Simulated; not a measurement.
## Geometry relaxation, with input and output: HfN (part 1 of 2)

HfN (2 atoms in the cell), computed with DFT LDA, scalar-relativistic, plane waves, PAW, no spin polarisation.

The structure derives from an entry of the Crystallography Open Database. It belongs to a series of runs on one base structure; here: relaxed at 16 GPa. Figures and captions count atoms from 1; the log counts them from 0 in places.

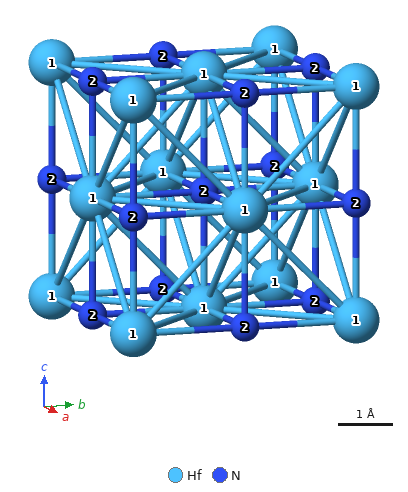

*The structure as given in the input (ball-and-stick view of the cell 4 times as large as that of the calculation, set on its symmetry axes, seen slightly off an axis; atoms are numbered from 1 in the order of the input).*

Near neighbours in the crystal (not all of them lie inside the picture): Hf has 12 Hf at 3.16 Å and 6 N at 2.23 Å; N has 6 Hf at 2.23 Å.

Input file
```yaml
crystal:
  lattice:
    - [0.0, 2.234373187, 2.234373187]
    - [2.234373187, 0.0, 2.234373187]
    - [2.234373187, 2.234373187, 0.0]
  atoms:
    - { symbol: Hf, position: [0.0, 0.0, 0.0] }
    - { symbol: "N", position: [0.5, 0.5, 0.5] }
basis:
  ecutwfc: 420
kpoints:
  mp_grid: { grid: [16, 16, 16] }
hamiltonian:
  xc: lda
scf:
  occupations: { method: fermi_dirac, width: 0.15 }
output:
  forces: true
  stress: true
  eigenvalues: true
relax:
  adjacent_minimum: "off"
  f_tol: 0.001
  max_steps: 60
  cell: { stress_tol: 0.02, p_target: 16.0 }
```

Run on 1 thread of Intel Xeon (Granite Rapids), 32 GiB of memory available, shared host.

Run as:
```bash
dft run input.yaml --threads 1 --pin off --max-ram 3072MiB --backend cpu --events-out ev --progress --plain --runs-dir out
```

Output
```
Engine: dft, x86_64-unknown-linux-gnu
Pseudopotentials: kind: paw
Pseudopotential: Hf, paw, valence charge 26, recommended cutoff 420 eV (normal), Hf.paw
Pseudopotential: N, paw, valence charge 5, recommended cutoff 420 eV (normal), N.paw
Functional definition: SPW92
  exchange = slater_x
  correlation = pw_c
Crystal: 2 atoms, lattice volume = 22.310 Å³
Basis set: ecut = 420 eV, 411 PW (Γ)
Bands: 20, of which v1, the nominal top of the filled ones, is band 16 counted from 1 (15 counted from 0)
Symmetry: 48 space group operations
Space group: Fm-3m (ITA 225), of the structure as read, at distance tolerance 2.8e-5 Å
k-points: 145 of 4096
Non-local potential: Hf, projectors of the file, l = 0: 3, l = 1: 2, l = 2: 2, l = 3: 3
Non-local potential: N, projectors of the file, l = 0: 2, l = 1: 2, l = 2: 1
PAW form: soft (Blöchl's): semilocal exchange-correlation on the pseudo side does not see the compensation charge
PAW frozen core: Hf, regenerated for the run's functional, and the local potential with it (the file was generated under x = pbe(κ = 0.804, μ = 0.2195149727645171), c = pbe(β = 0.06672455060314922))
PAW frozen core: N, regenerated for the run's functional, and the local potential with it (the file was generated under x = pbe(κ = 0.804, μ = 0.2195149727645171), c = pbe(β = 0.06672455060314922))
PAW one-centre angular grid: Hf, 590 points (default); XC on 64 Gauss nodes
PAW one-centre angular grid: N, 110 points (default); XC on 64 Gauss nodes
Initial density: superposition of atomic densities (neutral atoms: chi_scale 0, normalization atom), corrected by the library's trained network
Initial wavefunctions: pseudopotential atomic-orbital guess
Functional: x = slater, c = lda
SCF iter   1: F=—  HF=-15854.671762 eV  |F-HF|=—  |Δ(HF+E_count)|=         —  Δρ=7.66e-3  dr2=1.08e-2  ethr=1.77e-3  ⟨swp⟩=4.8  Hψ=12128  notcnv=0
preconditioner: auto → Kerker (q_TF=auto, 2.882 Å⁻¹)  [metal: Δε(μ)=0.009 eV  Ē_g=19.143 eV  σ=0.150 eV  W_gap=0.02  n_scr=14 (ndim 8)  ℏωp=42.3 eV  f_vac=0.000  D(μ)=0.57/eV (n_scr^D=0)]
SCF iter   2: F=—  HF=-15854.668951 eV  |F-HF|=—  |Δ(HF+E_count)|=   2.81e-3  Δρ=3.27e-3  dr2=1.10e-3  ethr=3.47e-5  ⟨swp⟩=1.5  Hψ=4234  notcnv=0
SCF iter   3: F=—  HF=-15854.668703 eV  |F-HF|=—  |Δ(HF+E_count)|=   2.49e-4  Δρ=1.24e-3  dr2=1.47e-4  ethr=3.54e-6  ⟨swp⟩=2.1  Hψ=4372  notcnv=0
SCF iter   4: F=—  HF=-15854.668648 eV  |F-HF|=—  |Δ(HF+E_count)|=   5.43e-5  Δρ=4.26e-4  dr2=1.55e-5  ethr=4.75e-7  ⟨swp⟩=2.3  Hψ=4777  notcnv=0
SCF iter   5: F=—  HF=-15854.668641 eV  |F-HF|=—  |Δ(HF+E_count)|=   6.98e-6  Δρ=9.13e-5  dr2=7.62e-7  ethr=5.00e-8  ⟨swp⟩=2.9  Hψ=5980  notcnv=0
SCF iter   6: F=-15854.668641 eV  HF=-15854.668641 eV  |F-HF|=3.01e-9  |Δ(HF+E_count)|=   2.74e-8  Δρ=8.31e-6  dr2=6.30e-9  ethr=3.23e-10  ⟨swp⟩=5.8  Hψ=13877  notcnv=0
SCF 1 converged in 6 iterations: F = -15854.668641 eV  dr2 = 6.30e-9
  greatest PAW one-centre occupation: 0.998 electrons in one spin orbital (limit 2), on the Hf atom at site 0 (counted from 0), in its partial waves of l = 3
relax step   1: F+E_penalty+E_count = -15854.66864141 eV  Δ(F+E_penalty+E_count) = +0.000e0 eV  max|allowed force component| = 4.786e-29 eV/Å  Δτ_max = 0.0000 Å  P = +0.002 GPa  Ω = 22.310 Å³  (6 SCF iters, dr2 threshold 1.00e-7 eV, accepted)
Crystal: 2 atoms, lattice volume = 20.623 Å³
Initial density: handed on by an earlier stage of this run
Initial wavefunctions: those handed on with the density
iter 1 solved again at ethr=1.05e-4 eV; its pass at ethr=3.10e-3 eV (dr2=3.26e-2 eV) is discarded
SCF iter   1: F=—  HF=-15854.544762 eV  |F-HF|=—  |Δ(HF+E_count)|=         —  Δρ=1.30e-2  dr2=3.28e-2  ethr=1.05e-4  ⟨swp⟩=1.0  Hψ=15252  notcnv=0
preconditioner: auto → Kerker (q_TF=auto, 2.920 Å⁻¹)  [metal: Δε(μ)=0.030 eV  Ē_g=19.502 eV  σ=0.150 eV  W_gap=0.05  n_scr=14 (ndim 8)  ℏωp=44.0 eV  f_vac=0.000  D(μ)=0.52/eV (n_scr^D=0)]
SCF iter   2: F=—  HF=-15854.536782 eV  |F-HF|=—  |Δ(HF+E_count)|=   7.98e-3  Δρ=2.80e-3  dr2=1.59e-3  ethr=1.05e-4  ⟨swp⟩=2.0  Hψ=3945  notcnv=0
SCF iter   3: F=—  HF=-15854.536615 eV  |F-HF|=—  |Δ(HF+E_count)|=   1.67e-4  Δρ=1.29e-3  dr2=2.92e-4  ethr=5.14e-6  ⟨swp⟩=2.0  Hψ=5026  notcnv=0
SCF iter   4: F=—  HF=-15854.536624 eV  |F-HF|=—  |Δ(HF+E_count)|=   8.83e-6  Δρ=8.92e-4  dr2=1.55e-4  ethr=9.42e-7  ⟨swp⟩=2.0  Hψ=4643  notcnv=0
SCF iter   5: F=—  HF=-15854.536548 eV  |F-HF|=—  |Δ(HF+E_count)|=   7.57e-5  Δρ=1.39e-4  dr2=4.20e-6  ethr=5.01e-7  ⟨swp⟩=2.1  Hψ=4782  notcnv=0
SCF iter   6: F=—  HF=-15854.536555 eV  |F-HF|=—  |Δ(HF+E_count)|=   7.55e-6  Δρ=7.54e-5  dr2=8.52e-7  ethr=1.36e-8  ⟨swp⟩=2.0  Hψ=5158  notcnv=0
SCF iter   7: F=-15854.536555 eV  HF=-15854.536555 eV  |F-HF|=9.80e-10  |Δ(HF+E_count)|=   6.54e-7  Δρ=1.04e-5  dr2=1.19e-8  ethr=6.45e-10  ⟨swp⟩=5.9  Hψ=14320  notcnv=0
SCF 2 converged in 7 iterations: F = -15854.536555 eV  dr2 = 1.19e-8
relax step   2: F+E_penalty+E_count = -15854.53655475 eV  Δ(F+E_penalty+E_count) = +1.321e-1 eV  max|allowed force component| = 7.363e-30 eV/Å  Δτ_max = 0.0000 Å  P = +28.291 GPa  Ω = 20.623 Å³  energy of the carried Pulay correction = +7.189e-3 eV  (7 SCF iters, dr2 threshold 2.00e-7 eV, accepted)
Crystal: 2 atoms, lattice volume = 21.323 Å³
iter 1 solved again at ethr=2.37e-5 eV; its pass at ethr=3.10e-3 eV (dr2=7.34e-3 eV) is discarded
SCF iter   1: F=—  HF=-15854.629574 eV  |F-HF|=—  |Δ(HF+E_count)|=         —  Δρ=5.91e-3  dr2=7.26e-3  ethr=2.37e-5  ⟨swp⟩=1.0  Hψ=15146  notcnv=0
preconditioner: auto → Kerker (q_TF=auto, 2.904 Å⁻¹)  [metal: Δε(μ)=0.010 eV  Ē_g=19.391 eV  σ=0.150 eV  W_gap=0.02  n_scr=14 (ndim 8)  ℏωp=43.3 eV  f_vac=0.000  D(μ)=0.54/eV (n_scr^D=0)]
SCF iter   2: F=—  HF=-15854.627833 eV  |F-HF|=—  |Δ(HF+E_count)|=   1.74e-3  Δρ=1.22e-3  dr2=3.23e-4  ethr=2.34e-5  ⟨swp⟩=2.0  Hψ=3961  notcnv=0
SCF iter   3: F=—  HF=-15854.627798 eV  |F-HF|=—  |Δ(HF+E_count)|=   3.49e-5  Δρ=5.78e-4  dr2=6.11e-5  ethr=1.04e-6  ⟨swp⟩=2.0  Hψ=4637  notcnv=0
SCF iter   4: F=—  HF=-15854.627800 eV  |F-HF|=—  |Δ(HF+E_count)|=   2.14e-6  Δρ=3.94e-4  dr2=3.16e-5  ethr=1.97e-7  ⟨swp⟩=2.0  Hψ=4643  notcnv=0
SCF iter   5: F=—  HF=-15854.627785 eV  |F-HF|=—  |Δ(HF+E_count)|=   1.54e-5  Δρ=6.43e-5  dr2=9.37e-7  ethr=1.02e-7  ⟨swp⟩=2.1  Hψ=4692  notcnv=0
SCF iter   6: F=—  HF=-15854.627787 eV  |F-HF|=—  |Δ(HF+E_count)|=   1.52e-6  Δρ=3.40e-5  dr2=1.78e-7  ethr=6.45e-10  ⟨swp⟩=6.0  Hψ=14638  notcnv=0
SCF iter   7: F=-15854.627786 eV  HF=-15854.627786 eV  |F-HF|=4.40e-10  |Δ(HF+E_count)|=   1.26e-7  Δρ=4.69e-6  dr2=2.76e-9  ethr=5.73e-10  ⟨swp⟩=4.7  Hψ=10785  notcnv=0
SCF 3 converged in 7 iterations: F = -15854.627786 eV  dr2 = 2.76e-9
relax step   3: F+E_penalty+E_count = -15854.62778638 eV  Δ(F+E_penalty+E_count) = -9.123e-2 eV  max|allowed force component| = 4.207e-30 eV/Å  Δτ_max = 0.0000 Å  P = +15.187 GPa  Ω = 21.323 Å³  energy of the carried Pulay correction = +4.136e-3 eV  (7 SCF iters, dr2 threshold 2.00e-7 eV, accepted)
Crystal: 2 atoms, lattice volume = 21.278 Å³
iter 1 solved again at ethr=8.72e-8 eV; its pass at ethr=3.10e-3 eV (dr2=2.70e-5 eV) is discarded
SCF iter   1: F=—  HF=-15854.623625 eV  |F-HF|=—  |Δ(HF+E_count)|=         —  Δρ=3.57e-4  dr2=2.61e-5  ethr=8.72e-8  ⟨swp⟩=2.1  Hψ=13070  notcnv=0
preconditioner: auto → Kerker (q_TF=auto, 2.905 Å⁻¹)  [metal: Δε(μ)=0.017 eV  Ē_g=19.380 eV  σ=0.150 eV  W_gap=0.03  n_scr=14 (ndim 8)  ℏωp=43.3 eV  f_vac=0.000  D(μ)=0.54/eV (n_scr^D=0)]
SCF iter   2: F=—  HF=-15854.623618 eV  |F-HF|=—  |Δ(HF+E_count)|=   6.31e-6  Δρ=7.48e-5  dr2=1.17e-6  ethr=8.41e-8  ⟨swp⟩=2.0  Hψ=3984  notcnv=0
SCF iter   3: F=—  HF=-15854.623618 eV  |F-HF|=—  |Δ(HF+E_count)|=   1.13e-7  Δρ=3.50e-5  dr2=2.25e-7  ethr=6.45e-10  ⟨swp⟩=5.7  Hψ=13427  notcnv=0
SCF iter   4: F=-15854.623618 eV  HF=-15854.623618 eV  |F-HF|=1.62e-7  |Δ(HF+E_count)|=   2.74e-8  Δρ=2.27e-5  dr2=1.03e-7  ethr=6.45e-10  ⟨swp⟩=4.9  Hψ=11381  notcnv=0
SCF 4 converged in 4 iterations: F = -15854.623618 eV  dr2 = 1.03e-7
relax step   4: F+E_penalty+E_count = -15854.62361796 eV  Δ(F+E_penalty+E_count) = +4.168e-3 eV  max|allowed force component| = 1.183e-30 eV/Å  Δτ_max = 0.0000 Å  P = +15.965 GPa  Ω = 21.278 Å³  energy of the carried Pulay correction = +4.329e-3 eV  (4 SCF iters, dr2 threshold 2.00e-7 eV, accepted)
Crystal: 2 atoms, lattice volume = 21.276 Å³
iter 1 solved again at ethr=5.63e-10 eV; its pass at ethr=3.10e-3 eV (dr2=1.74e-7 eV) is discarded
SCF iter   1: F=—  HF=-15854.623423 eV  |F-HF|=—  |Δ(HF+E_count)|=         —  Δρ=2.72e-5  dr2=1.59e-7  ethr=5.63e-10  ⟨swp⟩=1.0  Hψ=12269  notcnv=0
preconditioner: auto → Kerker (q_TF=auto, 2.905 Å⁻¹)  [metal: Δε(μ)=0.017 eV  Ē_g=19.382 eV  σ=0.150 eV  W_gap=0.03  n_scr=14 (ndim 8)  ℏωp=43.4 eV  f_vac=0.000  D(μ)=0.54/eV (n_scr^D=0)]
SCF iter   2: F=—  HF=-15854.623423 eV  |F-HF|=—  |Δ(HF+E_count)|=   5.91e-8  Δρ=1.28e-5  dr2=3.62e-8  ethr=5.12e-10  ⟨swp⟩=2.2  Hψ=5190  notcnv=0
SCF iter   3: F=—  HF=-15854.623423 eV  |F-HF|=—  |Δ(HF+E_count)|=   1.12e-8  Δρ=9.65e-6  dr2=2.05e-8  ethr=1.17e-10  ⟨swp⟩=2.0  Hψ=3927  notcnv=0
SCF iter   4: F=-15854.623423 eV  HF=-15854.623423 eV  |F-HF|=6.77e-10  |Δ(HF+E_count)|=   7.37e-9  Δρ=2.85e-6  dr2=1.77e-9  ethr=1.01e-11  ⟨swp⟩=2.8  Hψ=11639  notcnv=0
SCF 5 converged in 4 iterations: F = -15854.623423 eV  dr2 = 1.77e-9
relax step   5: F+E_penalty+E_count = -15854.62342340 eV  Δ(F+E_penalty+E_count) = +1.946e-4 eV  max|allowed force component| = 2.235e-30 eV/Å  Δτ_max = 0.0000 Å  P = +15.998 GPa  Ω = 21.276 Å³  energy of the carried Pulay correction = +4.338e-3 eV  (4 SCF iters, dr2 threshold 3.14e-9 eV, accepted)
Initial wavefunctions: pseudopotential atomic-orbital guess (no wavefunctions were taken with the density)
iter 1 solved again at ethr=1.50e-8 eV; its pass at ethr=3.10e-3 eV (dr2=4.65e-6 eV) is discarded
SCF iter   1: F=—  HF=-15854.619701 eV  |F-HF|=—  |Δ(HF+E_count)|=         —  Δρ=3.06e-4  dr2=3.06e-6  ethr=1.50e-8  ⟨swp⟩=3.2  Hψ=20788  notcnv=0
SCF iter   2: F=—  HF=-15854.619704 eV  |F-HF|=—  |Δ(HF+E_count)|=   2.70e-6  Δρ=1.59e-4  dr2=9.35e-7  ethr=9.87e-9  ⟨swp⟩=2.0  Hψ=4582  notcnv=0
SCF iter   3: F=—  HF=-15854.619704 eV  |F-HF|=—  |Δ(HF+E_count)|=   1.37e-7  Δρ=7.78e-5  dr2=2.11e-7  ethr=3.02e-9  ⟨swp⟩=2.0  Hψ=3921  notcnv=0
SCF iter   4: F=—  HF=-15854.619704 eV  |F-HF|=—  |Δ(HF+E_count)|=   3.57e-8  Δρ=9.18e-6  dr2=8.11e-9  ethr=6.81e-10  ⟨swp⟩=2.1  Hψ=4174  notcnv=0
SCF iter   5: F=—  HF=-15854.619704 eV  |F-HF|=—  |Δ(HF+E_count)|=   6.43e-9  Δρ=1.49e-6  dr2=2.59e-10  ethr=2.62e-11  ⟨swp⟩=2.0  Hψ=5192  notcnv=0
SCF iter   6: F=—  HF=-15854.619704 eV  |F-HF|=—  |Δ(HF+E_count)|=  8.59e-10  Δρ=6.25e-7  dr2=2.15e-11  ethr=1.00e-12  ⟨swp⟩=2.0  Hψ=5190  notcnv=0
SCF iter   7: F=-15854.619704 eV  HF=-15854.619704 eV  |F-HF|=1.82e-12  |Δ(HF+E_count)|=  5.28e-11  Δρ=1.12e-7  dr2=1.77e-12  ethr=1.00e-12  ⟨swp⟩=5.7  Hψ=13190  notcnv=0
SCF 6 converged in 7 iterations: F = -15854.619704 eV  dr2 = 1.77e-12
relax step   6: F+E_penalty+E_count = -15854.61970377 eV  Δ(F+E_penalty+E_count) = +3.720e-3 eV  max|allowed force component| = 2.104e-30 eV/Å  Δτ_max = 0.0000 Å  P = +15.792 GPa  Ω = 21.276 Å³  stress off target by 2.08e-1 GPa  SCF on the basis re-selected at this cell (its energy is not comparable with the rows above)  (7 SCF iters)
basis re-selected at this cell: Δ(F+E_penalty+E_count) = +3.720e-3 eV, ΔP = -0.206 GPa vs the last step (what re-selecting the basis moved, of the pressure what is left beyond the Pulay correction that the steps carried, after the strain that the cell walked since its last selection, with what the two solves' SCF thresholds leave and, on support functions, any second-order correction that the steps lacked; it is no measure of the basis error at this ecutwfc). This SCF's stress stands 2.08e-1 GPa from its target on what of the cell is left free (relax.cell.stress_tol is 2.00e-2 GPa) and its largest allowed force component is 2.10e-30 eV/Å (relax.f_tol is 1.00e-3 eV/Å): not within both, so this SCF does not close the relaxation
Crystal: 2 atoms, lattice volume = 21.264 Å³
iter 1 solved again at ethr=6.95e-9 eV; its pass at ethr=3.10e-3 eV (dr2=2.15e-6 eV) is discarded
```

The LDA cell relaxation behind this (2 atoms in its input) took 16 s on one thread of Intel Xeon 6975P-C (Granite Rapids). The machine was shared, and the program was a development build.
